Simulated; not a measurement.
# C₈H₈O: single points with varied inputs

How do the results and run time of C₈H₈O respond when the settings are drawn wide?

Program: an electronic-structure code, Gaussian basis. Level of theory: the settings change from run to run. These are calculated values, not measurements.

### Step 1. The relaxed structure

The geometry comes from an earlier relaxation with PBE0-D4 in a triple-zeta def2 set; it is a stationary point, not always the lowest conformer.

17 atoms, charge 0, spin multiplicity 1.

Atoms are counted from 1 here; the program's logs count them from 0.

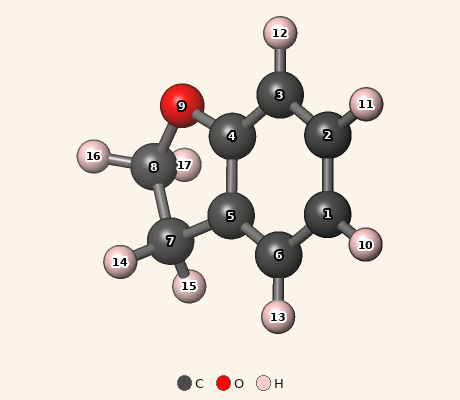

The structure; carbon dark grey, oxygen red, hydrogen pink; atoms are numbered from 1 in the order of the file.

### Step 2. BLYP/cc-pVDZ

Options: charge -1, multiplicity 2, high accuracy.

in.yaml

```yaml
crystal:
  periodic: [false, false, false]
  atoms:
    - {symbol: C, position_ang: [1.634588, 0.656786, -1.487347]}
    - {symbol: C, position_ang: [2.244718, -0.344363, -0.743740]}
    - {symbol: C, position_ang: [1.560262, -1.016232, 0.263212]}
    - {symbol: C, position_ang: [0.248945, -0.647720, 0.493269]}
    - {symbol: C, position_ang: [-0.380763, 0.347152, -0.243326]}
    - {symbol: C, position_ang: [0.309218, 1.005185, -1.240776]}
    - {symbol: C, position_ang: [-1.802369, 0.434517, 0.229999]}
    - {symbol: C, position_ang: [-1.737120, -0.399276, 1.515226]}
    - {symbol: O, position_ang: [-0.554973, -1.210674, 1.427254]}
    - {symbol: H, position_ang: [2.191939, 1.168121, -2.262887]}
    - {symbol: H, position_ang: [3.277040, -0.606626, -0.945774]}
    - {symbol: H, position_ang: [2.029843, -1.795139, 0.850796]}
    - {symbol: H, position_ang: [-0.171101, 1.781871, -1.826253]}
    - {symbol: H, position_ang: [-2.485034, -0.004976, -0.504808]}
    - {symbol: H, position_ang: [-2.136922, 1.455201, 0.423290]}
    - {symbol: H, position_ang: [-2.587981, -1.065629, 1.654135]}
    - {symbol: H, position_ang: [-1.640310, 0.241781, 2.397750]}
basis:
  gaussian: {orbitals: cc-pVDZ}
total_charge: -1
magnetization: {spin_polarized: true, initial_magnetization: 1}
hamiltonian: {xc: {name: BLYP}}
accuracy: high
output: {forces: true}
```

On the command line:

```sh
$ dft run in.yaml --threads 2 --pin off --events-out ev --progress --plain --max-ram 32768MiB --backend cpu
```

Log (excerpt; [...] marks lines left out):

```text
Functional definition: BLYP
  name "BLYP"
  cite "Becke, Phys. Rev. A 38, 3098 (1988) doi:10.1103/PhysRevA.38.3098"
  cite "Lee, Yang & Parr, Phys. Rev. B 37, 785 (1988) doi:10.1103/PhysRevB.37.785"
[...]
4058 factors; integrals over basis functions are off by at most 6.7e-9 eV
[...]
mean field -10467.20726136 eV, -384.6627719272 hartree, gradient 3.7e-8 eV, S^2 0.753591; 8 other end points of the search recorded, 0 dependent functions left out
[...]
reference -10467.20732850 eV, -384.6627743943 hartree; 33, 32 occupied and 133, 134 virtual orbitals, 4058 factors
Total energy: -10467.20732850 eV, -384.6627743943 hartree
Atom 0 at     1.634588     0.656786    -1.487347 Å, force     0.221947    -0.043817    -0.066710 eV/Å
Atom 1 at     2.244718    -0.344363    -0.743740 Å, force     1.643303     0.806614    -1.589879 eV/Å
Atom 2 at     1.560262    -1.016232     0.263212 Å, force    -0.645924    -1.520488     1.773538 eV/Å
Atom 3 at     0.248945    -0.647720     0.493269 Å, force     0.580762     0.358425    -0.675812 eV/Å
Atom 4 at    -0.380763     0.347152    -0.243326 Å, force    -1.735653    -0.660921     2.132104 eV/Å
Atom 5 at     0.309218     1.005185    -1.240776 Å, force     0.440512     1.629697    -2.039091 eV/Å
Atom 6 at    -1.802369     0.434517     0.229999 Å, force     1.086393    -0.114904     0.039864 eV/Å
Atom 7 at    -1.737120    -0.399276     1.515226 Å, force     0.221891     0.396264    -0.367579 eV/Å
Atom 8 at    -0.554973    -1.210674     1.427254 Å, force    -0.410158    -1.362031     1.269663 eV/Å
Atom 9 at     2.191939     1.168121    -2.262887 Å, force     0.388824     0.349325    -0.532192 eV/Å
Atom 10 at     3.277040    -0.606626    -0.945774 Å, force     0.670439    -0.142963    -0.158882 eV/Å
Atom 11 at     2.029843    -1.795139     0.850796 Å, force     0.240920    -0.454855     0.403133 eV/Å
Atom 12 at    -0.171101     1.781871    -1.826253 Å, force    -0.273385     0.495066    -0.362687 eV/Å
Atom 13 at    -2.485034    -0.004976    -0.504808 Å, force    -1.171352    -0.437386    -0.753452 eV/Å
Atom 14 at    -2.136922     1.455201     0.423290 Å, force    -0.454004     0.826092     0.148297 eV/Å
Atom 15 at    -2.587981    -1.065629     1.654135 Å, force    -0.764040    -0.588089     0.149116 eV/Å
Atom 16 at    -1.640310     0.241781     2.397750 Å, force    -0.040476     0.463970     0.630571 eV/Å
Dipole moment:    -0.400564     0.038123     0.320178 e Å
```

Wall time 29 s (2 threads of AMD EPYC 7R13, shared host); peak memory 1 GiB.

Largest force 2.828 eV/Å, ⟨S²⟩ 0.754.

### Step 3. wPBEh/def2-TZVPD

in.yaml: that of step 2 with these lines changed.

```diff
@@ -21,7 +21,3 @@
 basis:
-  gaussian: {orbitals: cc-pVDZ}
-total_charge: -1
-magnetization: {spin_polarized: true, initial_magnetization: 1}
-hamiltonian: {xc: {name: BLYP}}
-accuracy: high
-output: {forces: true}
+  gaussian: {orbitals: def2-TZVPD}
+hamiltonian: {xc: {name: wPBEh}}
```

On the command line:

```sh
$ dft run in.yaml --threads 2 --pin off --events-out ev --progress --plain --max-ram 32768MiB --backend cuda --devices 0, --max-vram 18GiB
```

Log (excerpt; [...] marks lines left out):

```text
Functional definition: wPBEh
  name "wPBEh"
  cite "Heyd, Scuseria & Ernzerhof, J. Chem. Phys. 118, 8207 (2003) doi:10.1063/1.1564060"
  cite "Krukau, Vydrov, Izmaylov & Scuseria, J. Chem. Phys. 125, 224106 (2006) doi:10.1063/1.2404663"
  cite "Heyd & Scuseria, J. Chem. Phys. 120, 7274 (2004) doi:10.1063/1.1668634"
  cite "Ernzerhof & Perdew, J. Chem. Phys. 109, 3313 (1998) doi:10.1063/1.476928"
  cite "Perdew, Burke & Ernzerhof, Phys. Rev. Lett. 77, 3865 (1996) doi:10.1103/PhysRevLett.77.3865"
  parent pbe
[...]
1984 factors; their error is unknown
228 factors; integrals over basis functions are off by at most 3.0e-7 eV
[...]
mean field -10465.78689845 eV, -384.6105745528 hartree, gradient 1.8e-5 eV, S^2 0.000000; 0 other end points of the search recorded, 0 dependent functions left out
reference -10465.78695663 eV, -384.6105766910 hartree; 32, 32 occupied and 376, 376 virtual orbitals, 1984 factors
Total energy: -10465.78695663 eV, -384.6105766910 hartree
```

Wall time 6.5 s (1 × H100 (card shared with other runs) with 2 threads of AMD EPYC 7R13, shared host); peak host memory 0.93 GiB.

### Step 4. B2GP-PLYP/6-31G*

This run has multiplicity 3, the search for lower states set to off.

in.yaml: that of step 3 with these lines changed.

```diff
@@ -21,3 +21,6 @@
 basis:
-  gaussian: {orbitals: def2-TZVPD}
-hamiltonian: {xc: {name: wPBEh}}
+  gaussian: {orbitals: "6-31G*"}
+magnetization: {spin_polarized: true, initial_magnetization: 2}
+hamiltonian: {xc: {name: B2GP-PLYP}}
+scf: {lower_state_search: off}
+output: {forces: true}
```

On the command line:

```sh
$ dft run in.yaml --threads 2 --pin off --events-out ev --progress --plain --max-ram 32768MiB --backend cpu
```

Log (excerpt; [...] marks lines left out):

```text
Functional definition: B2GP-PLYP
  name "B2GP-PLYP"
  cite "Karton, Tarnopolsky, Lamère, Schatz & Martin, J. Phys. Chem. A 112, 12868 (2008) doi:10.1021/jp801805p"
  cite "Becke, Phys. Rev. A 38, 3098 (1988) doi:10.1103/PhysRevA.38.3098"
  cite "Lee, Yang & Parr, Phys. Rev. B 37, 785 (1988) doi:10.1103/PhysRevB.37.785"
[...]
1540 factors; integrals over basis functions are off by at most 1.1e-3 eV
[...]
mean field -10441.48342626 eV, -383.7174384233 hartree, gradient 2.1e-6 eV, S^2 2.149824; 0 other end points of the search recorded, 0 dependent functions left out
9 core orbitals not correlated: weight in the atoms' cores, before any rotation towards them, 1.000 or more for the frozen orbitals, at most 0.000 for the correlated occupied ones
reference -10441.48353268 eV, -383.7174423341 hartree; 24, 22 occupied and 118, 120 virtual orbitals, 1540 factors
[...]
Atom 8 at    -0.554973    -1.210674     1.427254 Å, force     0.161241     0.305564    -0.410188 eV/Å
Atom 9 at     2.191939     1.168121    -2.262887 Å, force    -0.089453     0.042470    -0.012846 eV/Å
Atom 10 at     3.277040    -0.606626    -0.945774 Å, force    -0.084470    -0.006416     0.040421 eV/Å
Atom 11 at     2.029843    -1.795139     0.850796 Å, force    -0.034415     0.026092     0.008331 eV/Å
Atom 12 at    -0.171101     1.781871    -1.826253 Å, force     0.025256    -0.011278     0.008219 eV/Å
Atom 13 at    -2.485034    -0.004976    -0.504808 Å, force    -0.224301    -0.073705     0.051559 eV/Å
Atom 14 at    -2.136922     1.455201     0.423290 Å, force    -0.095149     0.077290    -0.004963 eV/Å
Atom 15 at    -2.587981    -1.065629     1.654135 Å, force     0.038884    -0.026447     0.026721 eV/Å
Atom 16 at    -1.640310     0.241781     2.397750 Å, force    -0.034651    -0.064298    -0.043624 eV/Å
Dipole moment:    -0.411461     0.231941     0.024281 e Å
Checks for a lower state left out: starts, cluster_reference, orbital_swaps, neighbouring_geometries, increment
```

It took 32 s on 2 threads of AMD EPYC 7R13, shared host; peak memory 0.96 GiB.

Largest force 5.423 eV/Å, dipole 2.27 D, ⟨S²⟩ 2.150. The spin excess of 0.15 shows a contaminated determinant.

### Step 5. r2SCAN/def2-TZVPD

Options: high accuracy.

in.yaml: that of step 4 with these lines changed.

```diff
@@ -21,6 +21,5 @@
 basis:
-  gaussian: {orbitals: "6-31G*"}
-magnetization: {spin_polarized: true, initial_magnetization: 2}
-hamiltonian: {xc: {name: B2GP-PLYP}}
-scf: {lower_state_search: off}
+  gaussian: {orbitals: def2-TZVPD}
+hamiltonian: {xc: {name: r2SCAN}}
+accuracy: high
 output: {forces: true}
```

On the command line:

```sh
$ dft run in.yaml --threads 2 --pin off --events-out ev --progress --plain --max-ram 32768MiB --backend cuda --devices 0, --max-vram 18GiB
```

Log (excerpt; [...] marks lines left out):

```text
Functional definition: r2SCAN
  name "r2SCAN"
  cite "Furness, Kaplan, Ning, Perdew & Sun, J. Phys. Chem. Lett. 11, 8208 (2020) doi:10.1021/acs.jpclett.0c02405"
  cite "Furness, Kaplan, Ning, Perdew & Sun, J. Phys. Chem. Lett. 11, 9248 (2020) doi:10.1021/acs.jpclett.0c03077"
  parent r2scan
[...]
6705 factors; integrals over basis functions are off by at most 6.4e-9 eV
[...]
mean field -10471.17751737 eV, -384.8086761444 hartree, gradient 7.7e-8 eV, S^2 0.000000; 0 other end points of the search recorded, 0 dependent functions left out
[...]
reference -10471.17751883 eV, -384.8086761978 hartree; 32, 32 occupied and 376, 376 virtual orbitals, 6705 factors
Total energy: -10471.17751883 eV, -384.8086761978 hartree
Atom 0 at     1.634588     0.656786    -1.487347 Å, force     0.096302     0.076314    -0.127492 eV/Å
[...]
Atom 7 at    -1.737120    -0.399276     1.515226 Å, force    -0.364684     0.144558     0.126194 eV/Å
Atom 8 at    -0.554973    -1.210674     1.427254 Å, force     0.131588    -0.366663     0.205544 eV/Å
Atom 9 at     2.191939     1.168121    -2.262887 Å, force     0.013103     0.012100    -0.016145 eV/Å
Atom 10 at     3.277040    -0.606626    -0.945774 Å, force     0.022929    -0.006286    -0.002408 eV/Å
Atom 11 at     2.029843    -1.795139     0.850796 Å, force     0.013264    -0.020515     0.015044 eV/Å
Atom 12 at    -0.171101     1.781871    -1.826253 Å, force    -0.016813     0.022058    -0.017652 eV/Å
Atom 13 at    -2.485034    -0.004976    -0.504808 Å, force    -0.026034    -0.010348    -0.024247 eV/Å
Atom 14 at    -2.136922     1.455201     0.423290 Å, force    -0.015779     0.020450    -0.003383 eV/Å
Atom 15 at    -2.587981    -1.065629     1.654135 Å, force    -0.003870    -0.020029     0.011390 eV/Å
Atom 16 at    -1.640310     0.241781     2.397750 Å, force     0.018669     0.011550     0.030009 eV/Å
Dipole moment:    -0.275289     0.189701    -0.020114 e Å
```

It took 16 s on 1 × H100 (card shared with other runs) with 2 threads of AMD EPYC 7R13, shared host; peak host memory 1.7 GiB.

Largest force 0.440 eV/Å, dipole 1.61 D.

### Step 6. BHLYP/def2-SVPD

Set apart from the defaults: D3(BJ) with three-body dispersion.

in.yaml: that of step 5 with these lines changed.

```diff
@@ -21,5 +21,4 @@
 basis:
-  gaussian: {orbitals: def2-TZVPD}
-hamiltonian: {xc: {name: r2SCAN}}
-accuracy: high
+  gaussian: {orbitals: def2-SVPD}
+hamiltonian: {xc: {name: BHLYP}, dispersion: d3bjatm}
 output: {forces: true}
```

On the command line:

```sh
$ dft run in.yaml --threads 2 --pin off --events-out ev --progress --plain --max-ram 32768MiB --backend cpu
```

Log (excerpt; [...] marks lines left out):

```text
Functional definition: BHLYP
  name "BHLYP"
  cite "Becke, J. Chem. Phys. 98, 1372 (1993) doi:10.1063/1.464304"
  cite "Becke, Phys. Rev. A 38, 3098 (1988) doi:10.1103/PhysRevA.38.3098"
  cite "Lee, Yang & Parr, Phys. Rev. B 37, 785 (1988) doi:10.1103/PhysRevB.37.785"
[...]
2470 factors; integrals over basis functions are off by at most 1.0e-3 eV
[...]
mean field -10459.80514846 eV, -384.3907492952 hartree, gradient 9.0e-5 eV, S^2 0.000000; 0 other end points of the search recorded, 0 dependent functions left out
[...]
reference -10459.80535959 eV, -384.3907570542 hartree; 32, 32 occupied and 215, 215 virtual orbitals, 2470 factors
Total energy: -10460.43118224 eV, -384.4137556125 hartree
Atom 0 at     1.634588     0.656786    -1.487347 Å, force     0.025711     0.056329    -0.076943 eV/Å
[...]
Atom 7 at    -1.737120    -0.399276     1.515226 Å, force     0.009329    -0.187707     0.196898 eV/Å
Atom 8 at    -0.554973    -1.210674     1.427254 Å, force    -0.178065     0.371190    -0.214827 eV/Å
Atom 9 at     2.191939     1.168121    -2.262887 Å, force    -0.017795    -0.023145     0.026942 eV/Å
Atom 10 at     3.277040    -0.606626    -0.945774 Å, force    -0.038466     0.014557     0.001109 eV/Å
Atom 11 at     2.029843    -1.795139     0.850796 Å, force    -0.024865     0.036075    -0.023663 eV/Å
Atom 12 at    -0.171101     1.781871    -1.826253 Å, force     0.016628    -0.038512     0.029134 eV/Å
Atom 13 at    -2.485034    -0.004976    -0.504808 Å, force     0.031320     0.017814     0.041537 eV/Å
Atom 14 at    -2.136922     1.455201     0.423290 Å, force     0.013218    -0.037800    -0.002696 eV/Å
Atom 15 at    -2.587981    -1.065629     1.654135 Å, force     0.064012     0.051733    -0.003030 eV/Å
Atom 16 at    -1.640310     0.241781     2.397750 Å, force     0.000867    -0.062338    -0.067563 eV/Å
Dipole moment:    -0.255883     0.228352    -0.059353 e Å
```

It took 13 s on 2 threads of AMD EPYC 7R13, shared host; peak memory 1.1 GiB.

Largest force 0.464 eV/Å, dipole 1.67 D.

### Step 7. r2SCAN50/aug-pcseg-2

This run has multiplicity 3, a point charge of -1.00 e beside it, D3(BJ) dispersion, relativity set to scalar, high accuracy.

in.yaml: that of step 6 with these lines changed.

```diff
@@ -21,4 +21,6 @@
 basis:
-  gaussian: {orbitals: def2-SVPD}
-hamiltonian: {xc: {name: BHLYP}, dispersion: d3bjatm}
+  gaussian: {orbitals: aug-pcseg-2, point_charges: [{charge: -1.00, position_ang: [6.902, -0.396, -0.359]}]}
+magnetization: {spin_polarized: true, initial_magnetization: 2}
+hamiltonian: {xc: {name: r2SCAN50}, dispersion: d3bj, pseudopotentials: {relativity: scalar}}
+accuracy: high
 output: {forces: true}
```

On the command line:

```sh
$ dft run in.yaml --threads 2 --pin off --events-out ev --progress --plain --max-ram 32768MiB --backend cuda --devices 0, --max-vram 18GiB
```

Log (excerpt; [...] marks lines left out):

```text
Warning: the engine holds no damping parameters fitted to this dispersion correction and functional, so the run takes those fitted to r2scan50 beside the three-body term, which d3bj leaves out (hamiltonian.dispersion, under Limitations)
Functional definition: r2SCAN50
  name "r2SCAN50"
  cite "Bursch, Neugebauer, Ehlert & Grimme, J. Chem. Phys. 156, 134105 (2022) doi:10.1063/5.0086040"
  cite "Furness, Kaplan, Ning, Perdew & Sun, J. Phys. Chem. Lett. 11, 8208 (2020) doi:10.1021/acs.jpclett.0c02405"
  cite "Furness, Kaplan, Ning, Perdew & Sun, J. Phys. Chem. Lett. 11, 9248 (2020) doi:10.1021/acs.jpclett.0c03077"
  parent r2scan
[...]
8639 factors; integrals over basis functions are off by at most 3.6e-9 eV
[...]
mean field -10469.45577816 eV, -384.7454033953 hartree, gradient 6.9e-8 eV, S^2 2.134673; 2 other end points of the search recorded, 5 dependent functions left out
[...]
reference -10469.45578753 eV, -384.7454037396 hartree; 33, 31 occupied and 560, 562 virtual orbitals, 8639 factors
[...]
Atom 6 at    -1.802369     0.434517     0.229999 Å, force     0.487978    -0.006218    -0.156830 eV/Å
Atom 7 at    -1.737120    -0.399276     1.515226 Å, force     0.166035    -0.179658     0.136682 eV/Å
Atom 8 at    -0.554973    -1.210674     1.427254 Å, force    -0.462656     1.103680    -0.729169 eV/Å
Atom 9 at     2.191939     1.168121    -2.262887 Å, force    -0.252313    -0.142855     0.285751 eV/Å
Atom 10 at     3.277040    -0.606626    -0.945774 Å, force    -0.348949     0.134206     0.173468 eV/Å
Atom 11 at     2.029843    -1.795139     0.850796 Å, force    -0.134078     0.321363    -0.223941 eV/Å
Atom 12 at    -0.171101     1.781871    -1.826253 Å, force     0.184771    -0.265764     0.201978 eV/Å
Atom 13 at    -2.485034    -0.004976    -0.504808 Å, force     0.041426     0.033506     0.247140 eV/Å
Atom 14 at    -2.136922     1.455201     0.423290 Å, force     0.063222    -0.249825    -0.058219 eV/Å
Atom 15 at    -2.587981    -1.065629     1.654135 Å, force     0.277720     0.191046    -0.049261 eV/Å
Atom 16 at    -1.640310     0.241781     2.397750 Å, force    -0.061393    -0.218482    -0.322565 eV/Å
Dipole moment:     0.052992     0.207438    -0.075904 e Å
```

It took 49 s on 1 × H100 (card shared with other runs) with 2 threads of AMD EPYC 7R13, shared host; peak host memory 2.5 GiB.

Largest force 5.617 eV/Å, dipole 1.09 D, ⟨S²⟩ 2.135. The spin excess of 0.13 shows a contaminated determinant.

### Step 8. BLYP/ANO-RCC-VTZP

Set apart from the defaults: atoms shaken by 0.08 Å, D3(BJ) with three-body dispersion, high accuracy.

in.yaml

```yaml
crystal:
  periodic: [false, false, false]
  atoms:
    - {symbol: C, position_ang: [1.671241, 0.635249, -1.534632]}
    - {symbol: C, position_ang: [2.161090, -0.381663, -0.716023]}
    - {symbol: C, position_ang: [1.633443, -1.010503, 0.260897]}
    - {symbol: C, position_ang: [0.189040, -0.781061, 0.445025]}
    - {symbol: C, position_ang: [-0.393731, 0.319284, -0.302681]}
    - {symbol: C, position_ang: [0.228273, 1.051331, -1.299473]}
    - {symbol: C, position_ang: [-1.805226, 0.319121, 0.310903]}
    - {symbol: C, position_ang: [-1.571569, -0.352869, 1.502168]}
    - {symbol: O, position_ang: [-0.635908, -1.127493, 1.392535]}
    - {symbol: H, position_ang: [2.190167, 1.265857, -2.275417]}
    - {symbol: H, position_ang: [3.325700, -0.426942, -1.005572]}
    - {symbol: H, position_ang: [2.102371, -1.928162, 0.865165]}
    - {symbol: H, position_ang: [-0.197188, 1.780102, -1.898176]}
    - {symbol: H, position_ang: [-2.428094, 0.053963, -0.619631]}
    - {symbol: H, position_ang: [-2.252660, 1.513562, 0.336732]}
    - {symbol: H, position_ang: [-2.680647, -1.029999, 1.618621]}
    - {symbol: H, position_ang: [-1.611757, 0.217048, 2.317645]}
basis:
  gaussian: {orbitals: ANO-RCC-VTZP}
hamiltonian: {xc: {name: BLYP}, dispersion: d3bjatm}
accuracy: high
output: {forces: true}
```

Launched as before.

Log (excerpt; [...] marks lines left out):

```text
Functional definition: BLYP
  name "BLYP"
  cite "Becke, Phys. Rev. A 38, 3098 (1988) doi:10.1103/PhysRevA.38.3098"
  cite "Lee, Yang & Parr, Phys. Rev. B 37, 785 (1988) doi:10.1103/PhysRevB.37.785"
[...]
7385 factors; integrals over basis functions are off by at most 3.1e-9 eV
[...]
mean field -10473.30623342 eV, -384.8869050161 hartree, gradient 3.6e-8 eV, S^2 0.000000; 0 other end points of the search recorded, 0 dependent functions left out
[...]
reference -10473.30631233 eV, -384.8869079162 hartree; 32, 32 occupied and 350, 350 virtual orbitals, 7385 factors
Total energy: -10474.28586583 eV, -384.9229058432 hartree
Relativity: scalar
Atom 0 at     1.671241     0.635249    -1.534632 Å, force    -4.416373     1.765264     0.356603 eV/Å
Atom 1 at     2.161090    -0.381663    -0.716023 Å, force     7.292609     3.968399    -6.281387 eV/Å
[...]
Atom 7 at    -1.571569    -0.352869     1.502168 Å, force   -12.807796    -0.403208     1.274775 eV/Å
Atom 8 at    -0.635908    -1.127493     1.392535 Å, force     7.764225    -8.551839     1.813610 eV/Å
Atom 9 at     2.190167     1.265857    -2.275417 Å, force     0.293237    -0.850323     0.439607 eV/Å
Atom 10 at     3.325700    -0.426942    -1.005572 Å, force    -2.133128    -0.778801     1.105587 eV/Å
Atom 11 at     2.102371    -1.928162     0.865165 Å, force    -0.646085     2.196969    -1.260372 eV/Å
Atom 12 at    -0.197188     1.780102    -1.898176 Å, force    -0.987145     1.486607    -0.862285 eV/Å
Atom 13 at    -2.428094     0.053963    -0.619631 Å, force     0.052320    -0.946611     1.789996 eV/Å
Atom 14 at    -2.252660     1.513562     0.336732 Å, force     1.254672    -2.803381     0.657207 eV/Å
Atom 15 at    -2.680647    -1.029999     1.618621 Å, force     2.257512     1.185671     0.412936 eV/Å
Atom 16 at    -1.611757     0.217048     2.317645 Å, force     0.306424     2.591465     3.614759 eV/Å
Dipole moment:    -0.129493     0.161601    -0.019947 e Å
```

Run time: 100 s. Hardware: 1 × H100 (card shared with other runs) with 2 threads of AMD EPYC 7R13, shared host; peak host memory 2.3 GiB.

Largest force 12.877 eV/Å, dipole 1.00 D.

(Part 1 of 2 ends here.)
